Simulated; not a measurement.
**V_Th (−4) in a 40-atom cell of ThCl4 (I4_1/amd)**

How does the lattice of ThCl4 (I4_1/amd) respond to V_Th at charge −4, and which states lie at the filling edge? The model is a cell of 40 host atoms with 1 Th taken out.

Calculated with an electronic-structure code; plane-wave PAW DFT, PBEsol; relaxation and single points of a defect supercell at fixed charge in a uniform background.

## Step 1: The starting structure

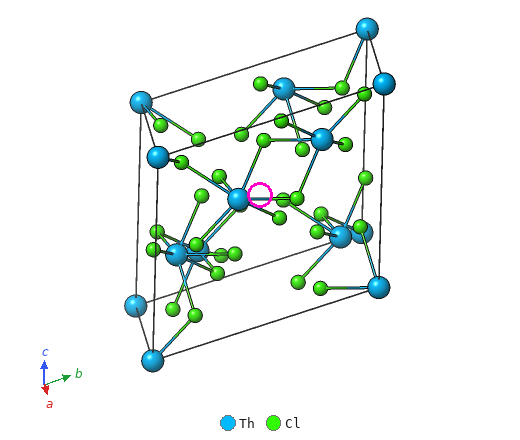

The cell as given, slightly off an axis (thorium blue, chlorine green). A ring marks the centre wherever it is empty. Bonds to atoms that aren't drawn are left out. Some periodic images of atoms are drawn too.

The cell holds 39 atoms: 7 Th and 32 Cl. Cell: a = 11.295 Å, b = 11.295 Å, c = 11.947 Å, α = 58.1°, β = 58.1°, γ = 63.9°. It derives from ThCl4 (space group I4_1/amd). Nearest the centre at fractional (0.500, 0.500, 0.500): Cl10 at 2.71 Å, Cl30 at 2.71 Å, Cl17 at 2.71 Å, Cl33 at 2.71 Å, Cl23 at 2.89 Å, Cl26 at 2.89 Å, Cl37 at 2.89 Å, Cl12 at 2.89 Å. The cell carries charge −4.

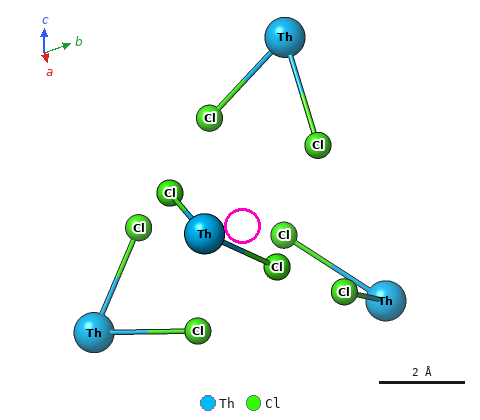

The atoms within 5 Å of the centre. A ring marks the centre wherever it is empty.

Known beforehand: the electronic dielectric constant, (4.06, 4.06, 3.65), and the static one, (11.69, 11.69, 6.61), from a response run on this crystal (DFPT, PBEsol) at that run's own cell.

The cell's shortest repeat is 11.3 Å.

## Step 2: Geometry, PBEsol

Each atom starts 0.08 Å or so off its site in a random direction: a symmetric start keeps its symmetry, and would miss off-centre moves and Jahn–Teller distortions. Forces are taken at one point at (¼, ¼, ¼). The cell holds 4 electrons more than the neutral one, with a uniform background that keeps it neutral on the whole.

Input file qm4.relax/input.yaml:

```yaml
crystal:
  lattice:
    - [0.0, 8.44763865, 7.49706721]
    - [8.44763865, 0.0, 7.49706721]
    - [8.44763865, 8.44763865, 0.0]
  atoms:
    - { symbol: Th, position: [0.125, 0.625, 0.875] }
    - { symbol: Th, position: [0.375, 0.875, 0.125] }
    - { symbol: Th, position: [0.625, 0.125, 0.375] }
    - { symbol: Th, position: [0.875, 0.375, 0.625] }
    - { symbol: Th, position: [0.0, 0.0, 0.0] }
    - { symbol: Th, position: [0.25, 0.25, 0.25] }
    - { symbol: Th, position: [0.75, 0.75, 0.75] }
    - { symbol: Cl, position: [0.12067919, 0.80618994, 0.19381006] }
    - { symbol: Cl, position: [0.37067919, 0.05618994, 0.44381006] }
    - { symbol: Cl, position: [0.62067919, 0.30618994, 0.69381006] }
    - { symbol: Cl, position: [0.87067919, 0.55618994, 0.94381006] }
    - { symbol: Cl, position: [0.24567919, 0.43118994, 0.75432081] }
    - { symbol: Cl, position: [0.49567919, 0.68118994, 0.00432081] }
    - { symbol: Cl, position: [0.74567919, 0.93118994, 0.25432081] }
    - { symbol: Cl, position: [0.99567919, 0.18118994, 0.50432081] }
    - { symbol: Cl, position: [0.12932081, 0.44381006, 0.37067919] }
    - { symbol: Cl, position: [0.37932081, 0.69381006, 0.62067919] }
    - { symbol: Cl, position: [0.62932081, 0.94381006, 0.87067919] }
    - { symbol: Cl, position: [0.87932081, 0.19381006, 0.12067919] }
    - { symbol: Cl, position: [0.00432081, 0.81881006, 0.68118994] }
    - { symbol: Cl, position: [0.25432081, 0.06881006, 0.93118994] }
    - { symbol: Cl, position: [0.50432081, 0.31881006, 0.18118994] }
    - { symbol: Cl, position: [0.75432081, 0.56881006, 0.43118994] }
    - { symbol: Cl, position: [0.06881006, 0.25432081, 0.74567919] }
    - { symbol: Cl, position: [0.31881006, 0.50432081, 0.99567919] }
    - { symbol: Cl, position: [0.56881006, 0.75432081, 0.24567919] }
    - { symbol: Cl, position: [0.81881006, 0.00432081, 0.49567919] }
    - { symbol: Cl, position: [0.19381006, 0.87932081, 0.80618994] }
    - { symbol: Cl, position: [0.44381006, 0.12932081, 0.05618994] }
    - { symbol: Cl, position: [0.69381006, 0.37932081, 0.30618994] }
    - { symbol: Cl, position: [0.94381006, 0.62932081, 0.55618994] }
    - { symbol: Cl, position: [0.05618994, 0.37067919, 0.12932081] }
    - { symbol: Cl, position: [0.30618994, 0.62067919, 0.37932081] }
    - { symbol: Cl, position: [0.55618994, 0.87067919, 0.62932081] }
    - { symbol: Cl, position: [0.80618994, 0.12067919, 0.87932081] }
    - { symbol: Cl, position: [0.18118994, 0.99567919, 0.31881006] }
    - { symbol: Cl, position: [0.43118994, 0.24567919, 0.56881006] }
    - { symbol: Cl, position: [0.68118994, 0.49567919, 0.81881006] }
    - { symbol: Cl, position: [0.93118994, 0.74567919, 0.06881006] }
  host:
    repeats: [1, 1, 1]
    atoms:
      - { symbol: Th, position: [0.125, 0.625, 0.875] }
      - { symbol: Th, position: [0.375, 0.875, 0.125] }
      # ... 38 more atoms of the perfect host
total_charge: -4
basis:
  ecutwfc: 420
  xc_grid: 2
hamiltonian:
  xc: pbesol
kpoints:
  mp_grid: { grid: [1, 1, 1], shift: [0.25, 0.25, 0.25] }
scf:
  occupations: { method: fixed }
  max_iter: 100
output:
  forces: true
  charged_corrections:
    epsilon: [4.06, 4.06, 3.65]
    static_epsilon: [11.69, 11.69, 6.61]
    defect_position: [0.5, 0.5, 0.5]
relax:
  f_tol: 0.01
  max_steps: 80
  random_displacement: { amplitude: 0.08, seed: 719 }
checkpoint:
  write: "../qm4.relax.run"
  compress: false
  write_wavefunctions: true
  write_every: 100000
```

The run is started by

```bash
dft run input.yaml --threads 4 --pin off --max-ram 7536MiB --backend cpu --events-out ev --progress --plain --runs-dir out
```

Numbers of over 12 decimals in the logs are rounded to 6 here.

What it wrote:

```text
[... repeated set-up lines and file paths are left out, and long positions are rounded to six places ...]
Engine: dft, aarch64-unknown-linux-gnu
Pseudopotentials: kind: paw
Pseudopotential: Th, paw, valence charge 12, recommended cutoff 420 eV (normal), Th.paw
Pseudopotential: Cl, paw, valence charge 7, recommended cutoff 420 eV (normal), Cl.paw
Functional definition: PBEsol
  exchange = pbesol_x
  correlation = pbesol_c
Crystal: 39 atoms, lattice volume = 1070.020 Å³
Basis set: ecut = 420 eV, 20853 PW (Γ), exchange–correlation on 160×160×160 points (8 copies of the dense FFT grid, shifted against one another)
Bands: 195, of which v1, the nominal top of the filled ones, is band 156 counted from 1 (155 counted from 0)
Symmetry: 1 space group operations
k-points: 1
Non-local potential: Th, projectors of the file, l = 0: 3, l = 1: 2, l = 2: 2, l = 3: 3
Non-local potential: Cl, projectors of the file, l = 0: 2, l = 1: 2, l = 2: 2
PAW form: soft (Blöchl's): semilocal exchange-correlation on the pseudo side does not see the compensation charge
PAW frozen core: Th, regenerated for the run's functional, and the local potential with it (the file was generated under x = pbe(κ = 0.804, μ = 0.219515), c = pbe(β = 0.066725))
PAW frozen core: Cl, regenerated for the run's functional, and the local potential with it (the file was generated under x = pbe(κ = 0.804, μ = 0.219515), c = pbe(β = 0.066725))
PAW one-centre angular grid: Th, 590 points (default); XC on 64 Gauss nodes
PAW one-centre angular grid: Cl, 110 points (default); XC on 64 Gauss nodes
Initial density: superposition of atomic densities (neutral atoms scaled as one to the charged cell's electrons: chi_scale 0, normalization atom), corrected by the library's trained network
Initial wavefunctions: pseudopotential atomic-orbital guess
Functional: x = pbesol(κ = 0.804, μ = 0.123457), c = pbesol(β = 0.046)
SCF iter   1: F=—  HF=-125395.331666 eV  |F-HF|=—  |Δ(HF+E_count)|=         —  Δρ=1.28e-2  dr2=5.92e0  ethr=1.77e-3  ⟨swp⟩=6.0  Hψ=641  notcnv=0  defer=35
preconditioner: auto → Resta (q_TF=auto, 2.222 Å⁻¹)  ε∞=4.5  [insulator: Δε(μ)=3.645 eV  Ē_g=10.425 eV  n_scr=188 (ndim 8)  ℏωp=19.6 eV  f_vac=0.061  ε∞_Penn≈4.5]
SCF iter   2: F=—  HF=-125393.907471 eV  |F-HF|=—  |Δ(HF+E_count)|=    1.42e0  Δρ=5.90e-3  dr2=1.22e0  ethr=1.77e-3  ⟨swp⟩=4.0  Hψ=327  notcnv=0  defer=32
SCF iter   3: F=—  HF=-125393.526753 eV  |F-HF|=—  |Δ(HF+E_count)|=   3.81e-1  Δρ=1.81e-3  dr2=9.86e-2  ethr=3.92e-4  ⟨swp⟩=3.0  Hψ=313  notcnv=0  defer=34
SCF iter   4: F=—  HF=-125393.509757 eV  |F-HF|=—  |Δ(HF+E_count)|=   1.70e-2  Δρ=7.31e-4  dr2=1.18e-2  ethr=3.16e-5  ⟨swp⟩=3.0  Hψ=268  notcnv=0  defer=37
SCF iter   5: F=—  HF=-125393.510645 eV  |F-HF|=—  |Δ(HF+E_count)|=   8.88e-4  Δρ=2.65e-4  dr2=1.55e-3  ethr=3.79e-6  ⟨swp⟩=3.0  Hψ=304  notcnv=0  defer=37
SCF iter   6: F=—  HF=-125393.512511 eV  |F-HF|=—  |Δ(HF+E_count)|=   1.87e-3  Δρ=7.03e-5  dr2=8.24e-5  ethr=4.97e-7  ⟨swp⟩=2.0  Hψ=292  notcnv=0  defer=37
SCF iter   7: F=—  HF=-125393.512660 eV  |F-HF|=—  |Δ(HF+E_count)|=   1.49e-4  Δρ=2.68e-5  dr2=1.53e-5  ethr=2.64e-8  ⟨swp⟩=2.0  Hψ=271  notcnv=0  defer=37
SCF iter   8: F=—  HF=-125393.512674 eV  |F-HF|=—  |Δ(HF+E_count)|=   1.38e-5  Δρ=1.11e-5  dr2=3.24e-6  ethr=4.90e-9  ⟨swp⟩=2.0  Hψ=301  notcnv=0  defer=37
SCF iter   9: F=-125393.512677 eV  HF=-125393.512676 eV  |F-HF|=3.35e-7  |Δ(HF+E_count)|=   2.26e-6  Δρ=3.31e-6  dr2=2.54e-7  ethr=8.01e-10  ⟨swp⟩=5.0  Hψ=605  notcnv=0
SCF 1 converged in 9 iterations: F = -125393.512677 eV  dr2 = 2.54e-7
  greatest PAW one-centre occupation: 0.980 electrons in one spin orbital (limit 2), on the Th atom at site 4 (counted from 0), in its partial waves of l = 0
relax step   1: F+E_penalty+E_count = -125393.51267651 eV  Δ(F+E_penalty+E_count) = +0.000e0 eV  max|allowed force component| = 2.588e0 eV/Å  Δτ_max = 0.0000 Å  (9 SCF iters, dr2 threshold 2.50e-6 eV, accepted)
[... the SCF cycles and remarks between the steps are left out from here to the last step ...]
relax step   2: F+E_penalty+E_count = -125395.48073114 eV  Δ(F+E_penalty+E_count) = -1.968e0 eV  max|allowed force component| = 5.484e-1 eV/Å  Δτ_max = 0.1949 Å  (7 SCF iters, dr2 threshold 1.00e-4 eV, accepted)
relax step   3: F+E_penalty+E_count = -125395.89424341 eV  Δ(F+E_penalty+E_count) = -4.135e-1 eV  max|allowed force component| = 3.440e-1 eV/Å  Δτ_max = 0.2000 Å  (6 SCF iters, dr2 threshold 1.88e-5 eV, accepted)
relax step   4: F+E_penalty+E_count = -125396.10983716 eV  Δ(F+E_penalty+E_count) = -2.156e-1 eV  max|allowed force component| = 1.475e-1 eV/Å  Δτ_max = 0.2000 Å  (6 SCF iters, dr2 threshold 7.39e-6 eV, accepted)
relax step   5: F+E_penalty+E_count = -125396.17859728 eV  Δ(F+E_penalty+E_count) = -6.876e-2 eV  max|allowed force component| = 2.192e-2 eV/Å  Δτ_max = 0.1679 Å  (6 SCF iters, dr2 threshold 4.00e-6 eV, accepted)
relax step   6: F+E_penalty+E_count = -125396.18194536 eV  Δ(F+E_penalty+E_count) = -3.348e-3 eV  max|allowed force component| = 1.466e-2 eV/Å  Δτ_max = 0.0452 Å  (7 SCF iters, accepted)
SCF iter   1: F=—  HF=-125396.181328 eV  |F-HF|=—  |Δ(HF+E_count)|=         —  Δρ=3.20e-4  dr2=1.01e-3  ethr=2.61e-6  ⟨swp⟩=5.0  Hψ=420  notcnv=0  defer=37
SCF iter   2: F=—  HF=-125396.181182 eV  |F-HF|=—  |Δ(HF+E_count)|=   1.47e-4  Δρ=1.51e-4  dr2=1.89e-4  ethr=3.24e-7  ⟨swp⟩=2.0  Hψ=280  notcnv=0  defer=37
SCF iter   3: F=—  HF=-125396.181164 eV  |F-HF|=—  |Δ(HF+E_count)|=   1.77e-5  Δρ=3.53e-5  dr2=1.32e-5  ethr=6.05e-8  ⟨swp⟩=2.0  Hψ=279  notcnv=0  defer=35
SCF iter   4: F=—  HF=-125396.182415 eV  |F-HF|=—  |Δ(HF+E_count)|=   1.25e-3  Δρ=7.79e-6  dr2=1.39e-6  ethr=4.24e-9  ⟨swp⟩=2.0  Hψ=279  notcnv=0  defer=32
SCF iter   5: F=—  HF=-125396.182415 eV  |F-HF|=—  |Δ(HF+E_count)|=   1.24e-7  Δρ=3.03e-6  dr2=1.84e-7  ethr=4.47e-10  ⟨swp⟩=2.0  Hψ=271  notcnv=0  defer=32
SCF iter   6: F=-125396.182415 eV  HF=-125396.182415 eV  |F-HF|=5.84e-9  |Δ(HF+E_count)|=   8.53e-8  Δρ=8.08e-7  dr2=1.38e-8  ethr=3.21e-11  ⟨swp⟩=4.0  Hψ=660  notcnv=0
SCF 7 converged in 6 iterations: F = -125396.182415 eV  dr2 = 1.38e-8
relax step   7: F+E_penalty+E_count = -125396.18241537 eV  Δ(F+E_penalty+E_count) = -4.700e-4 eV  max|allowed force component| = 5.563e-3 eV/Å  Δτ_max = 0.0148 Å  (6 SCF iters, accepted)
NSCF: frozen V_eff on 1 k-points
the band table was solved once a step of the walk had ended and its energy, with any forces and stress, was formed, with the checks that follow a solve (929 applications of the Hamiltonian). They found nothing against the state; [...]
SCF converged after 6 iterations
Free energy (F): -125396.182415 eV
Harris-Foulkes:  -125396.182415 eV  (|F-HF|=5.84e-9)
Internal energy: -125396.182415 eV  (E = F + TS)
E sigma→0 (E₀):  -125396.182415 eV
Fermi energy:    3.775493 eV
--- Per-component energies (eV) ---
  E_band       = -1269.827290
  E_kinetic    = 6794.246550
  E_local      = -13104.501977  (includes V_loc(G=0)·N_el)
  E_nonlocal   = 2055.938527
  E_hartree    = 4206.342818
  E_xc         = -6134.162344
  E_vxc        = -5180.542618  (∫ρ·V_xc dr)
  E_paw        = -103656.100751  (= ΣΔE_a)
  E_vpaw       = -247.657235  (= ΣTr[D̂ρ^β])
  E_aug_tail   = 0.003008  (compensation charges beyond the density's cutoff)
  E_ewald      = -15561.419374
  E_core_change = 3.471128  (= ΣΔE_core)
  E_smearing   = -0.000000  (= −TS)
  E_closure    = -0.000000  (closes the sum)
  E_deformation_potential = -46.161961  (in the stress; not in F)
  Σ components = -125396.182415   (vs F -125396.182415, Δ=0.00e0)
--- Forces (eV/Å), atoms counted from 1 ---
  atom   1  Th     0.00200753    -0.00175420     0.00244895
  atom   2  Th     0.00310033    -0.00200824    -0.00251520
  atom   3  Th     0.00009812    -0.00292058    -0.00195414
  atom   4  Th     0.00102922     0.00031027     0.00254043
  atom   5  Th    -0.00209493     0.00338554     0.00009715
  atom   6  Th    -0.00556328     0.00269080    -0.00010845
  atom   7  Th    -0.00268607     0.00514524     0.00003012
  atom   8  Cl    -0.00056902    -0.00045876     0.00230681
  atom   9  Cl     0.00073946    -0.00042353     0.00220652
  atom  10  Cl    -0.00025758    -0.00103722     0.00043291
  atom  11  Cl    -0.00044238    -0.00078592     0.00117252
  atom  12  Cl     0.00113320     0.00006206    -0.00130635
  atom  13  Cl    -0.00012295    -0.00151039    -0.00160005
  atom  14  Cl    -0.00014577     0.00030975    -0.00053384
  atom  15  Cl     0.00014755    -0.00018708    -0.00070621
  atom  16  Cl     0.00099730     0.00161899     0.00079612
  atom  17  Cl     0.00023169     0.00058332    -0.00098756
  atom  18  Cl     0.00003181    -0.00162874     0.00200068
  atom  19  Cl     0.00072992    -0.00039019     0.00179663
  atom  20  Cl     0.00090433    -0.00011259    -0.00117155
  atom  21  Cl    -0.00016324     0.00121358    -0.00100578
  atom  22  Cl     0.00066827     0.00040804    -0.00204944
  atom  23  Cl    -0.00058910    -0.00095988     0.00062880
  atom  24  Cl    -0.00021553     0.00047894     0.00071066
  atom  25  Cl     0.00178736     0.00013128     0.00172256
  atom  26  Cl    -0.00044423    -0.00096565     0.00134651
  atom  27  Cl    -0.00015526    -0.00010027     0.00109427
  atom  28  Cl     0.00024124     0.00061605    -0.00207901
  atom  29  Cl    -0.00005758     0.00061314    -0.00128801
  atom  30  Cl     0.00106090     0.00168466    -0.00044005
  atom  31  Cl     0.00127167    -0.00033701    -0.00228176
  atom  32  Cl     0.00169947    -0.00136224    -0.00189791
  atom  33  Cl    -0.00137191    -0.00037358     0.00108029
  atom  34  Cl    -0.00170985     0.00044927    -0.00127450
  atom  35  Cl    -0.00137908    -0.00091302    -0.00206962
  atom  36  Cl    -0.00005890    -0.00073849     0.00122623
  atom  37  Cl     0.00118373    -0.00020091    -0.00061195
  atom  38  Cl    -0.00037147    -0.00112103     0.00144644
  atom  39  Cl    -0.00065947     0.00057718     0.00079443
  max |Σ_I F_I| component: 1.14e-5 eV/Å
--- Charged-cell corrections in eV (Makov–Payne, q = -4.000 e, ε = [11.690, 11.690, 6.610]) ---
  F (periodic)     = -125396.182415  (uncorrected; the corrections below are reported, never added to it)
  E_corr1          = +3.362020  (monopole, q²α_M/2ε̄L, of the cell on which ε is isotropic)
  F Makov-Payne    = -125392.820396  (F + E_corr1; no measured alignment; for a localised charge, not one spread in a band: unchecked)
  no potential alignment in this run, which stands beside a crystal: run the host's input off dft write-host-input, and read the two finished runs by dft place-levels (neither reads a slab, a wire or a sheet, whose cell leaves a vacuum)
--- Band table (eV) ---
  k-point 0: bands = ["-34.5286", "-34.5276", "-34.3585", "-34.0979", [... 187 left out ...] "7.9876", "7.9966", "8.0221", "8.0267"]
--- Relaxed structure (7 steps of the walk, 7 accepted, 0 SCFs on fresh bases) ---
  F+E_penalty+E_count = -125396.18241537 eV   max|allowed force component| = 5.563e-3 eV/Å
  atoms:
    - { symbol: Th, position: [0.128368, 0.622256, 0.870194] }
    - { symbol: Th, position: [0.379197, 0.873142, 0.126913] }
    - { symbol: Th, position: [0.620988, 0.129852, 0.377609] }
    - { symbol: Th, position: [0.871705, 0.380584, 0.619370] }
    - { symbol: Th, position: [0.000253, 0.001289, -0.001510] }
    - { symbol: Th, position: [0.250175, 0.251416, 0.248462] }
    - { symbol: Th, position: [0.750093, 0.751370, 0.748600] }
    - { symbol: Cl, position: [0.113593, 0.804337, 0.196758] }
    - { symbol: Cl, position: [0.384359, 0.036362, 0.421958] }
    - { symbol: Cl, position: [0.642442, 0.330862, 0.668692] }
    - { symbol: Cl, position: [0.842857, 0.577794, 0.963621] }
    - { symbol: Cl, position: [0.189657, 0.410648, 0.810315] }
    - { symbol: Cl, position: [0.490954, 0.690289, -0.007447] }
    - { symbol: Cl, position: [0.750333, 0.938475, 0.247758] }
    - { symbol: Cl, position: [1.006528, 0.174888, 0.507878] }
    - { symbol: Cl, position: [0.157273, 0.425242, 0.382456] }
    - { symbol: Cl, position: [0.358070, 0.671118, 0.640884] }
    - { symbol: Cl, position: [0.616111, 0.966536, 0.840908] }
    - { symbol: Cl, position: [0.887144, 0.198411, 0.112846] }
    - { symbol: Cl, position: [-0.005889, 0.827484, 0.687269] }
    - { symbol: Cl, position: [0.250700, 0.063650, 0.934233] }
    - { symbol: Cl, position: [0.509305, 0.312327, 0.172065] }
    - { symbol: Cl, position: [0.809762, 0.591663, 0.409292] }
    - { symbol: Cl, position: [0.063013, 0.251297, 0.749322] }
    - { symbol: Cl, position: [0.311133, 0.510655, 1.004599] }
    - { symbol: Cl, position: [0.590539, 0.812019, 0.187104] }
    - { symbol: Cl, position: [0.826370, -0.004695, 0.489450] }
    - { symbol: Cl, position: [0.197077, 0.887980, 0.800170] }
    - { symbol: Cl, position: [0.423536, 0.158809, 0.033328] }
    - { symbol: Cl, position: [0.670380, 0.359458, 0.327929] }
    - { symbol: Cl, position: [0.965094, 0.617288, 0.574980] }
    - { symbol: Cl, position: [0.034806, 0.385556, 0.156440] }
    - { symbol: Cl, position: [0.330169, 0.643565, 0.356337] }
    - { symbol: Cl, position: [0.576279, 0.844340, 0.614564] }
    - { symbol: Cl, position: [0.802760, 0.114823, 0.884495] }
    - { symbol: Cl, position: [0.173847, 1.007580, 0.309655] }
    - { symbol: Cl, position: [0.409903, 0.191814, 0.587669] }
    - { symbol: Cl, position: [0.689082, 0.492364, 0.824806] }
    - { symbol: Cl, position: [0.937606, 0.751074, 0.062582] }
```

It took 61 s on 4 threads of Arm Neoverse V1, shared host; peak memory 1.5 GiB; 3.9 min of CPU time.

[end of part 1 of 2]

[Logs are printed without paths, hosts, clocks, repeated set-up lines and the standing remarks that a program may print on its own settings, such as how far it seeks lower states.]

[Hosts, paths, dates, database ids (printed as entryN), source tags and the programs' standing remarks are cut or masked in the printed files.]

[A defect's name tells the site on which it was built; relaxed atoms can leave that site.]

[For some hosts the program warned that the k-mesh of the response run may be too coarse for force constants and the static dielectric constant; such warnings are not shown here.]
